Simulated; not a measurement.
# Angle-resolved view of monolayer T-HfS2, part 3 of 3

Aim: the bands that angle-resolved photoemission would see on monolayer T-HfS2, and the vacuum level.

DFT, PBEsol, plane-wave PAW, default files, scalar-relativistic (the session's first sound run).

So far, gap on the k-mesh (eV): step 2 (relaxation, PBEsol) 1.25; step 3 (bands by layer, PBEsol) 1.26; step 4 (with spin–orbit coupling, PBEsol spin-orbit) 1.20.

## 5. Other settings: hamiltonian.hubbard and scf.lower_state_search = "off"

This step: DFT, PBEsol, plane-wave PAW, default files, scalar-relativistic; changed: hamiltonian.hubbard = {"sites": [{"species": "Hf", "l": "d", "u_eff": 4.0}], "double_counting": "fll"}, scf.lower_state_search = "off".

Some settings are changed to see whether the read-outs move.

Input file input.yaml:

```yaml
crystal:
  lattice:
    - [3.6396641799, 0.0, 0.0]
    - [-1.81983209, 3.1520416411, 0.0]
    - [0.0, 0.0, 17.8588062143]
  atoms:
    - { symbol: S, position: [0.3333333333, 0.6666666667, 0.5796403915] }
    - { symbol: Hf, position: [0.0, 0.0, 0.5] }
    - { symbol: S, position: [0.6666666667, 0.3333333333, 0.4203596085] }
kpoints:
  mp_grid: { grid: [12, 12, 1] }
scf:
  occupations: { method: fermi_dirac, width: 0.02 }
  n_extra_bands: 8
  lower_state_search: "off"
hamiltonian:
  xc: pbesol
  pseudopotentials: { kind: paw }
  hubbard: { sites: [{ species: Hf, l: d, u_eff: 4.0 }], double_counting: fll }
output:
  forces: true
  write_potential: true
  volumetric_format: []
  dos:
    projected: true
    de: 0.05
    e_range: [-30, 12]
    method: { smearing: { sigma: 0.12, scheme: gaussian } }
```

Run with:

```
$ dft run input.yaml --threads 4 --pin off --max-ram 10240MiB --backend cpu --events-out ev --progress --plain --runs-dir out
```

Numbers of over 12 decimals in the logs are rounded to 6 here.

Log:

```text
S: projections on atomic orbitals take those of the free atom [Ne] 3s2 3p4, of charge +0.00 (hamiltonian.pseudopotentials.projection_atoms); the dataset's partial waves leave at most 1.6e-7 of an orbital's norm unspanned inside its sphere
Hf: projections on atomic orbitals take those of the free atom [Kr 4d10] 4f14 5s2 5p6 5d2 6s2, of charge +0.00 (hamiltonian.pseudopotentials.projection_atoms); the dataset's partial waves leave at most 4.9e-5 of an orbital's norm unspanned inside its sphere
[...]
Crystal: 3 atoms, lattice volume = 204.883 Å³
Basis set: ecut = 420 eV, 3923 PW (Γ), exchange–correlation on 50×50×240 points (8 copies of the dense FFT grid, shifted against one another)
Bands: 27, of which v1, the nominal top of the filled ones, is band 19 counted from 1 (18 counted from 0)
Symmetry: 12 space group operations
[...]
k-points: 19 of 144
[...]
SCF iter   1: F=—  HF=-17370.079839 eV  |F-HF|=—  |Δ(HF+E_count)|=         —  Δρ=3.51e-2  dr2=4.37e0  ethr=3.10e-3  ⟨swp⟩=7.6  Hψ=2774  notcnv=0
[...]
SCF iter   8: F=-17368.862085 eV  HF=-17368.862085 eV  |F-HF|=2.75e-8  |Δ(HF+E_count)|=   3.54e-6  Δρ=6.37e-6  dr2=8.39e-8  ethr=2.63e-10  ⟨swp⟩=18.2  Hψ=4989  notcnv=0
SCF 1 converged in 8 iterations: F = -17368.862085 eV  dr2 = 8.39e-8
[...]
SCF converged after 8 iterations
Free energy (F): -17368.862085 eV
[...]
Internal energy: -17368.862085 eV  (E = F + TS)
E sigma→0 (E₀):  -17368.862085 eV
Fermi energy:    -0.468519 eV
[...]
--- Forces (eV/Å), atoms counted from 1 ---
  atom   1  S     -0.00000000     0.00000000     0.32637815
  atom   2  Hf    -0.00000000    -0.00000000     0.00000000
  atom   3  S      0.00000000    -0.00000000    -0.32637815
  max |Σ_I F_I| component: 9.25e-18 eV/Å
--- Band table (eV; the first three rows and the last of 19) ---
  k-point 0: bands = [... 15 lower, -4.0566, -2.2290, -1.4207, -1.4207, 1.3390, 1.3390, 1.8923, 3.9396, ... 4 higher]
  k-point 1: bands = [... 15 lower, -4.0207, -2.0582, -1.8884, -1.5823, 1.3174, 1.5614, 2.0648, 3.8981, ... 4 higher]
  k-point 2: bands = [... 15 lower, -3.9311, -2.8421, -1.9221, -1.8144, 1.1222, 2.0565, 2.4378, 3.5349, ... 4 higher]
  k-point 18: bands = [... 15 lower, -4.7276, -3.2258, -3.1895, -3.1895, 2.0546, 2.7797, 2.7797, 4.4436, ... 4 higher]
Occupation matrices written to <dir>
```

Run time: 2.3 s. Hardware: 4 threads of Intel Xeon 6975P-C (Granite Rapids), shared host; peak memory 0.65 GiB.

Numbers from this step:

* free energy: -17368.8621 eV
* Fermi energy: -0.4685 eV
* gap on the k-mesh: 1.919 eV
* share of occupied states in no projected shell: 0.0055 of the occupied states in the window
* ionisation potential, upper face: 6.476 eV
* upper vacuum level less the lowest empty level (Kohn–Sham affinity): 4.557 eV
* ionisation potential, lower face: 6.476 eV

The DOS has structure finer than the step of the table below, so its rows give means over 1 eV, whole bins alone (the curve runs from -14.7 to 5.93 eV). Peaks (eV: height): total -12.5: 57.0, -11.3: 8.51, -3.3: 7.41; Hf 4f -12.5: 56.0; S 3p -3.3: 5.62, -2.1: 4.02, -1.2: 3.55, -0.5: 2.94; S 3s -11.3: 6.84; Hf 5d -2.5: 1.69, 2.7: 1.84, 4.6: 4.46, 5.7: 1.82.

* holds the states left over by the projection beside any projected weight of its own. DOS against E, zero at the valence-band maximum; means over each step; values in states/eV/cell:

```csv
E (eV),total,Hf 4f,S 3p,S 3s,Hf 5d,Hf 6s,Hf 6p*
-14,0,0,0,0,0,0,0
-13,7.33,6.92,0.0131,0.284,0.0106,0.107,0.00252
-12,8.19,6.95,0.0320,0.896,0.128,0.177,0.00925
-11,2.47,0.122,0.0186,1.98,0.299,0.0250,0.0248
-10,0,0,0,0,0,0,0
-9,0,0,0,0,0,0,0
-8,0,0,0,0,0,0,0
-7,0,0,0,0,0,0,0
-6,0,0,0,0,0,0,0
-5,0.200,0,0.122,0.00393,0.0383,0.0335,0.00255
-4,1.51,8.2e-4,0.959,0.0896,0.243,0.197,0.0189
-3,3.27,9.7e-4,2.34,0.0697,0.736,0.0538,0.0687
-2,3.65,0.00216,2.69,0.0867,0.791,0.0201,0.0668
-1,2.68,0.00415,2.40,0.0348,0.181,0.00991,0.0560
0,0.683,0.00139,0.648,0.00256,0.0201,9.0e-4,0.00960
1,0,0,0,0,0,0,0
2,0.780,9.1e-5,0.121,0.0138,0.581,0.0270,0.0364
3,1.74,3.9e-4,0.253,0.00987,1.36,0.0213,0.0900
4,2.17,5.0e-4,0.338,0.00647,1.66,0.0400,0.127
5,2.55,1.9e-4,0.386,0.0757,1.71,0.100,0.280
```

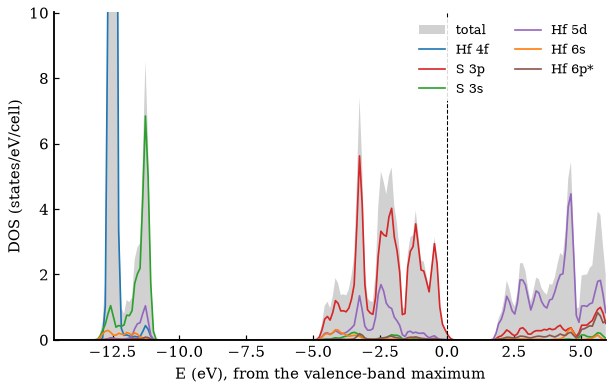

DOS against E. The peaks of deep states run off the scale.

Side by side:

```csv
quantity,this run,base run,difference
"ionisation potential, upper face (eV)",6.4763,6.39,0.0863
upper vacuum level less the lowest empty level (Kohn–Sham affinity) (eV),4.5574,5.128,-0.571
gap on the k-mesh (eV),1.9189,1.2620,0.657
```

The two runs differ clearly in the gap on the k-mesh: 1.92 eV against 1.26 eV.

The ionisation potential, upper vacuum level less the lowest empty level (Kohn–Sham affinity) and gap on the k-mesh move by 0.66 eV at most against the base run.

## 6. Results

```json
{
  "ionisation potential": "6.39 eV",
  "electron affinity (Kohn–Sham)": "5.13 eV"
}
```

**Reading.** The valence top of monolayer T-HfS2 lies 6.39 eV below the vacuum and the lowest empty level 5.13 eV without spin–orbit coupling (6.32 and 5.12 eV with it). The gap on the path is indirect, from Γ to M; with spin–orbit coupling it is indirect, from Γ to M, 1.20 eV. At 21.2 eV the valence spectrum has its highest listed peaks within 9.75 eV at 0.5 eV (S 3p), 1.2 eV (S 3p), 2.4 eV (Hf 5d) and 3.3 eV (Hf 5d). At 1486.7 eV the valence spectrum has its highest listed peak within 13 eV at 11.8 eV (Hf 4f). The shell named is the one with most of the intensity, cross sections included, not always the one with most states there. In the main run, from 1486.7 eV towards hard X-rays the S 3s share grows by 12 points, as its cross section falls more slowly with photon energy than those of the shells it gains on. With spin-orbit coupling on, the ionisation potential moves from 6.39 to 6.32 eV. The structure comes from a computed Materials Project entry, not from a measurement. The in-plane lattice is the parent's, not this functional's own, and band edges are sensitive to such strain. Semilocal functionals put filled localised shells such as Hf 4f too near the top of the filled states. The affinity uses the Kohn–Sham gap, which is too small, so the true affinity is lower and the true ionisation potential usually higher.

[Logs are printed without paths, hosts, clocks, repeated set-up lines and the standing remarks that a program may print on its own settings, such as how far it seeks lower states.]

[Hosts, paths, dates, database ids (printed as entryN), source tags and the programs' standing remarks are cut or masked in the printed files.]

[Maps of the electrostatic potential energy from the program leave out the sawtooth potential of an applied field or a dipole correction, so their vacuum need not be flat; work functions include it.]
